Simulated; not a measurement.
Single-point calculation, with input and output: Mo16Te32H (part 1 of 2)

The run: single-point calculation of Mo16Te32H (defect cell, 49 atoms in the cell). Method and program: DFT PBE, scalar-relativistic, plane waves, PAW, spin-polarised.

The structure derives from a Materials Project entry.

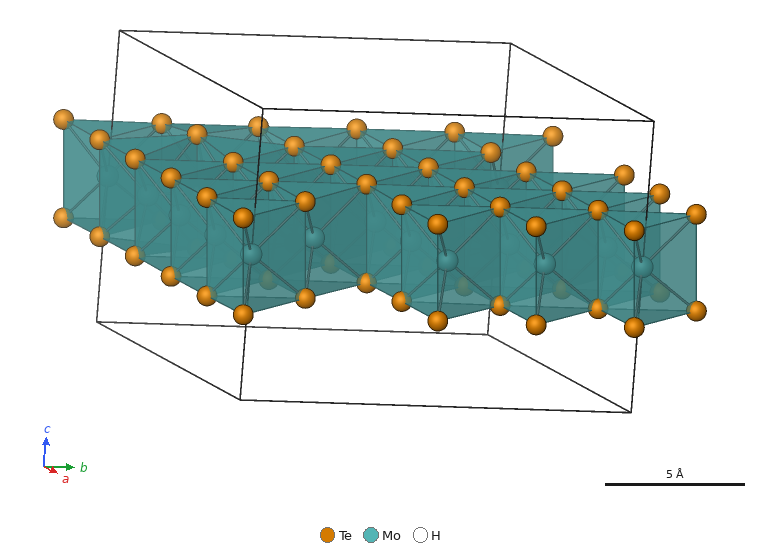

*The input geometry (polyhedral view of the cell of the calculation, with the vacuum cut short, seen slightly off an axis; polyhedra are completed across the faces of the cell). An atom can appear more than once, as a periodic image.*

## Key numbers

| quantity | value |
| --- | --- |
| outcome | converged |
| electrons treated | 737 |
| free energy | −302682.3298 eV |
| Fermi energy | 2.545 eV |
| gap on the k-point mesh | 0.01 eV |
| net moment of the cell | 0.14 μB |
| integrated absolute moment | 0.17 μB |
| largest force (length of the vector) | 0.036 eV/Å |
| hardware | 8 threads of Intel Xeon @ 2.50GHz (Skylake/Cascade Lake), 189 GiB of memory available, shared host |
| wall time | 2.7 min (CPU time 18 min) |
| peak memory | 11 GiB |

Notes on the run: the state was not tested for a lower one. The k-point mesh is coarse for a cell of this size, so the results may not be converged.

## Input
```yaml
crystal:
  lattice:
    - [7.120464, 12.333008, 0.0]
    - [14.24093, 0.0, 0.0]
    - [1.780116, 3.083252, -17.524058]
  atoms:
    - { symbol: Te, position: [0.8919350458, 0.4148349563, 0.1016394334] }
    - { symbol: Te, position: [0.1423845062, 0.4148354688, 0.1016929663] }
    - { symbol: Te, position: [0.1371678387, 0.1665065251, 0.1195534546] }
    - { symbol: Te, position: [0.3894164617, 0.9173274416, 0.1016692434] }
    - { symbol: Te, position: [0.6406840372, 0.9167569466, 0.1032618353] }
    - { symbol: Te, position: [0.8910738549, 0.9167999098, 0.1033086258] }
    - { symbol: Te, position: [0.1423984801, 0.9173075697, 0.1017206336] }
    - { symbol: Te, position: [0.6410445335, 0.666800086, 0.103240577] }
    - { symbol: Te, position: [0.8910561885, 0.6663910244, 0.103315928] }
    - { symbol: Te, position: [0.1405580068, 0.6668798742, 0.1031907956] }
    - { symbol: Te, position: [0.3908737143, 0.416970199, 0.1036777752] }
    - { symbol: Te, position: [0.6403685354, 0.4168835061, 0.103629171] }
    - { symbol: Te, position: [0.3893673474, 0.1679198308, 0.1016601941] }
    - { symbol: Te, position: [0.6410678789, 0.1663936477, 0.1032347273] }
    - { symbol: Te, position: [0.8919205689, 0.1678071649, 0.1015987658] }
    - { symbol: Te, position: [0.3908390555, 0.6664388403, 0.1036837661] }
    - { symbol: Te, position: [0.6922117825, 0.4169024347, 0.8961922405] }
    - { symbol: Te, position: [0.9428639452, 0.4146966109, 0.8983187331] }
    - { symbol: Te, position: [0.9428712246, 0.1678791961, 0.8983201956] }
    - { symbol: Te, position: [0.1933165123, 0.9173813048, 0.8981918469] }
    - { symbol: Te, position: [0.4402650496, 0.9173478502, 0.8983048458] }
    - { symbol: Te, position: [0.6922725419, 0.916787427, 0.8966360803] }
    - { symbol: Te, position: [0.9427637047, 0.9168045952, 0.8965381299] }
    - { symbol: Te, position: [0.4427183271, 0.6664656573, 0.8961680375] }
    - { symbol: Te, position: [0.692664266, 0.6668455076, 0.8966301439] }
    - { symbol: Te, position: [0.9427624361, 0.666345407, 0.8965600056] }
    - { symbol: Te, position: [0.1931981285, 0.4148989741, 0.8982617156] }
    - { symbol: Te, position: [0.4426970619, 0.4169268436, 0.8962124986] }
    - { symbol: Te, position: [0.196575161, 0.1664726859, 0.8803933616] }
    - { symbol: Te, position: [0.4403294277, 0.1678419669, 0.8983070768] }
    - { symbol: Te, position: [0.6926231923, 0.1664019956, 0.8966287747] }
    - { symbol: Te, position: [0.1922204076, 0.6668056624, 0.8966709007] }
    - { symbol: Mo, position: [0.4999023835, 0.5001665396, -8.12401e-05] }
    - { symbol: Mo, position: [0.7476871835, 0.5004940292, -7.34462e-05], spin: 0.01 }
    - { symbol: Mo, position: [0.7476760016, 0.251902704, -9.53922e-05], spin: 0.01 }
    - { symbol: Mo, position: [-0.0002553475, -0.0005490713, -6.16455e-05] }
    - { symbol: Mo, position: [0.2437797927, 0.0124284917, -3.58187e-05] }
    - { symbol: Mo, position: [0.5008698888, -0.000409931, -1.07074e-05] }
    - { symbol: Mo, position: [0.7503285517, -0.0004360177, -7.11311e-05] }
    - { symbol: Mo, position: [0.251875392, 0.7479395383, -8.18618e-05], spin: 0.01 }
    - { symbol: Mo, position: [0.5003842887, 0.7478363493, -4.80627e-05], spin: 0.01 }
    - { symbol: Mo, position: [0.750297094, 0.7501459478, -6.15277e-05] }
    - { symbol: Mo, position: [-0.0004041212, 0.5008603555, -3.02765e-05] }
    - { symbol: Mo, position: [0.2518583522, 0.500349668, -3.77558e-05], spin: 0.01 }
    - { symbol: Mo, position: [0.0129152266, 0.2435472088, 5.96736e-05] }
    - { symbol: Mo, position: [0.2437720388, 0.243705512, -0.0001577714] }
    - { symbol: Mo, position: [0.5004237515, 0.2518949778, -2.98888e-05], spin: 0.01 }
    - { symbol: Mo, position: [-0.0004533813, 0.7503024826, -7.90135e-05] }
    - { symbol: H, position: [0.1664770864, 0.1668645726, -0.0001750158] }
magnetization:
  spin_polarized: true
basis:
  ecutwfc: 420
  fft_grid_basis: typed
kpoints:
  mp_grid: { grid: [1, 1, 1] }
hamiltonian:
  xc: pbe
  pseudopotentials: { kind: paw }
scf:
  occupations: { method: gaussian, width: 0.05 }
  n_extra_bands: 18
output:
  forces: true
  stress: false
  eigenvalues: true
  bader: false
  write_density: false
  volumetric_format: npy
  populations: true
  band_densities:
    - { e_range: [-0.25, 0.25] }
    - { e_range: [-1.2, 0.0] }
    - { e_range: [0.0, 1.2] }
    - { e_range: [-0.04, 0.04] }
    - { e_range: [-2.96, -2.86] }
    - { e_range: [-4.02, -3.24] }
    - { e_range: [3.63, 3.7] }
  dos:
    e_range: [-30, 8]
    de: 0.02
    method: { smearing: { sigma: 0.03, scheme: gaussian } }
    projected: { site_lists: { H: [H], Mo: [Mo], Te: [Te] } }
checkpoint:
  read: start.run
  write: ck
  compress: false
  write_wavefunctions: false
  write_every: 100000
```

Command:
```bash
dft run input.yaml --threads 8 --pin off --max-ram 16384MiB --backend cpu --events-out ev --progress --plain --runs-dir out
```

## The program's output
```
Warning: the band count 387 (scf.n_extra_bands) hosts the net moment |M| = 0.0600 μB (N_el = 737) but caps the reachable moment at 2·n_bands − N_el = 37.0000 μB, below the 443 bands that the automatic rule leaves for it — a moment growing past the seed, or the majority channel's smearing tail, pins there with fewer empty majority states than that count leaves; raise or omit scf.n_extra_bands unless the cap is intended
Warning: checkpoint.read: spin seed differs: saved 137ff79f71ce…, current 29ed2da3e832…; the loaded state replaces the seed-built initial guess (but the starting_ns of a DFT+U solve that opens without the state's occupation matrices), so the run may converge into the producing seed's basin, or, where the symmetry group that follows from this deck's starting moments and starting_ns does not hold the saved magnetisation, lose that magnetisation at its first build. Where atoms have moved since the state was saved, this difference can also decide whether moments are moved with them. A self-consistent run of this deck without the state starts from its starting moments and, under a DFT+U term, its starting_ns
scf.n_extra_bands = 18 over 369 filled bands (N_el = 737.0): the run solves 387 bands
Engine: dft, x86_64-unknown-linux-gnu
Pseudopotentials: kind: paw
Pseudopotential: Te, paw, valence charge 16, recommended cutoff 420 eV (normal), Te.paw
Pseudopotential: Mo, paw, valence charge 14, recommended cutoff 420 eV (normal), Mo.paw
Pseudopotential: H, paw, valence charge 1, recommended cutoff 420 eV (normal), H.paw
Functional definition: PBE
  parameter kappa = 0.804
  parameter beta = 0.06672455060314922
  exchange = pbe_x(kappa = kappa, mu = beta*pi^2/3)
  correlation = pbe_c(beta = beta)
Crystal: 49 atoms, lattice volume = 3077.812 Å³
Basis set: ecut = 420 eV, 60145 PW (Γ), exchange–correlation on 192×192×240 points (8 copies of the dense FFT grid, shifted against one another)
Bands: 387, of which v1, the nominal top of the filled ones, is band 369 counted from 1 (368 counted from 0)
Symmetry: 1 space group operations
Space group: P1 (ITA 1), of the structure as read, at distance tolerance 1.5e-4 Å
Magnetic group: BNS 1.1 (UNI 1), of the structure as read, at distance tolerance 1.5e-4 Å
k-points: 1
Non-local potential: Te, projectors of the file, l = 0: 2, l = 1: 2, l = 2: 2, l = 3: 2
Non-local potential: Mo, projectors of the file, l = 0: 3, l = 1: 2, l = 2: 2, l = 3: 1
Non-local potential: H, projectors of the file, l = 0: 2, l = 1: 1
PAW form: soft (Blöchl's): semilocal exchange-correlation on the pseudo side does not see the compensation charge
PAW one-centre angular grid: Te, 590 points (default); XC on 64 Gauss nodes
PAW one-centre angular grid: Mo, 590 points (default); XC on 64 Gauss nodes
PAW one-centre angular grid: H, 110 points (default); XC on 64 Gauss nodes
Initial density: read from a saved state, or passed on in memory by an earlier SCF of this step, an earlier step, the calling program or the single point that the run made first
Stability of the state it starts from, as read at its close in the collinear treatment: could not be told (lowest Ritz value 0.0099 of the free energy's curvature over one without interaction, by its minimisation under no symmetry); its run was given moments
Starting moments: Σ|m| = 0.06 μB on 6 of 49 sites; this step starts from the density that it was given
Initial wavefunctions: pseudopotential atomic-orbital guess
Functional: x = pbe(κ = 0.804, μ = 0.2195149727645171), c = pbe(β = 0.06672455060314922)
iter 1 solved again at ethr=6.39e-8 eV; its pass at ethr=3.10e-3 eV (dr2=4.71e-4 eV) is discarded
SCF iter   1: F=—  HF=-302682.328452 eV  |F-HF|=—  |Δ(HF+E_count)|=         —  Δρ=3.95e-7 (↑3.95e-7 ↓3.84e-7)  dr2=2.83e-8  dr2_m=5.93e-10  M=0.135 μB ∫|m|=0.171 μB  β_m=0.30  ethr=6.39e-8  ⟨swp⟩=5.0  Hψ=6492  notcnv=0
eigensolver tolerance schedule: the retry pair's looser diagonalisation over-reported the residual by 16658.77 of it (diagonalisation noise at 0.52 of the residual, at the tolerance the schedule requests for it); recorded, not acted on — ethr = c·dr2/N_el stays at c = 1.0e-1
preconditioner: auto → LDOS  [metal: Δε(μ)=0.012 eV  Ē_g=5.750 eV  σ=0.050 eV  W_gap=0.14  n_scr=500 (ndim 8)  ℏωp=11.4 eV  f_vac=0.580  D(μ)=22.24/eV (n_scr^D=78)]
spin=Collinear: LDOS preconditioning applied to the charge; magnetization (m = ρ↑ − ρ↓) channel mixes plain (no charge-response kernel on spin).
SCF iter   2: F=—  HF=-302682.329806 eV  |F-HF|=—  |Δ(HF+E_count)|=   1.35e-3  Δρ=3.03e-7 (↑2.73e-7 ↓3.03e-7)  dr2=2.70e-8  dr2_m=5.33e-10  M=0.135 μB ∫|m|=0.171 μB  β_m=0.28  ethr=3.84e-12  ⟨swp⟩=6.0  Hψ=3052  notcnv=0
SCF iter   3: F=-302682.329806 eV  HF=-302682.329806 eV  |F-HF|=1.25e-8  |Δ(HF+E_count)|=  3.49e-10  Δρ=2.47e-7 (↑2.47e-7 ↓2.40e-7)  dr2=1.59e-8  dr2_m=5.08e-10  M=0.135 μB ∫|m|=0.171 μB  ethr=3.66e-12  ⟨swp⟩=1.0  Hψ=1752  notcnv=0
SCF 1 converged in 3 iterations: F = -302682.329806 eV  dr2 = 1.59e-8
  greatest PAW one-centre occupation: 0.998 electrons in one spin orbital (limit 2), on the Mo atom at site 34 (counted from 0), in its partial waves of l = 0
NSCF: frozen V_eff on 1 k-points
SCF converged after 3 iterations
Magnetization: 0.1352 μB (368.5676 up, 368.4324 down)
Absolute magnetization: 0.1723 μB (∫|ρ↑−ρ↓|, with the PAW one-centre terms)
Spin contamination: 0.0001 ħ² per cell (⟨S²⟩ above its minimum at these occupations)
Per-site moments (μB) at R_I (Å): [(0.0010514737845600938, 1.1283035529944927), (0.0010233177539404118, 1.1283666245508128), (0.003261536068689934, 0.8654839162455669), (0.0009996788283411031, 1.1284566761656587), (5.9212859630027726e-5, 1.1257557982749156), (5.625433023529145e-5, 1.125642067368773), (0.0010031705730802216, 1.128181271408657), (0.00020658767001747346, 1.12860578181748), (5.644438811558018e-5, 1.1257222475121373), (0.00019677106887883587, 1.1290447142485698), (-0.00046113311790391804, 1.1252818068146861), (-0.0004931617943957463, 1.1254506753178786), (0.0010119162708183737, 1.1285461947196522), (0.00020987207577640246, 1.1286031039167481), (0.0010409219307100709, 1.1285905150686846), (-0.00044600317665337226, 1.1253758050857152), (-0.0004931925898659347, 1.1254832580195056), (0.0010502284285401659, 1.1283754352602766), (0.0010503970066708377, 1.1286792962835004), (0.0010116916726688062, 1.1281563465500586), (0.0009900451024032091, 1.1283705443233363), (5.834393053082337e-5, 1.1258840046470784), (5.7005925741039436e-5, 1.1257785517866827), (-0.0004461139533785501, 1.1253030833524522), (0.0002060530129793798, 1.1286940592846177), (5.62365273346966e-5, 1.1258534231271797), (0.0010206749381275995, 1.1281219532773874), (-0.000461632214713957, 1.1252854857552257), (0.0032312028741353404, 0.8633345971623319), (0.0010018614280025617, 1.1282940468188107), (0.00020963721523709105, 1.1286747118482083), (0.0001965666618629744, 1.1290618841337459), (-0.0011792582336867087, 1.1305536776512375), (0.008681300502069823, 1.1254506753178786), (0.008602814714060648, 1.125470392036151), (0.002736320017749991, 1.125642067368773), (0.0008069678059110521, 0.7856737812199249), (0.0027328323502860893, 1.1257557982749156), (-0.001063477120939802, 1.1297596910077803), (0.007863711889407573, 1.1253030833524522), (0.007807957759333526, 1.1256150697748442), (-0.0010546917858450218, 1.1297337774140734), (0.002712148678645585, 1.1257222475121373), (0.00814982573958353, 1.1252818068146861), (0.001104532250236045, 0.7809288137904461), (0.0009185920977525042, 0.7841686941756791), (0.008045636498504236, 1.1257463386814515), (-0.0010338373081387954, 1.1296051446754938), (0.0032220890949842466, 0.7809288137904461)]
Free energy (F): -302682.329806 eV
Harris-Foulkes:  -302682.329806 eV  (|F-HF|=1.25e-8)
Internal energy: -302682.302003 eV  (E = F + TS)
E sigma→0 (E₀):  -302682.315905 eV
Entropy (-TS):   -0.027803 eV (-0.567 meV/atom)
Fermi energy:    2.544802 eV
```
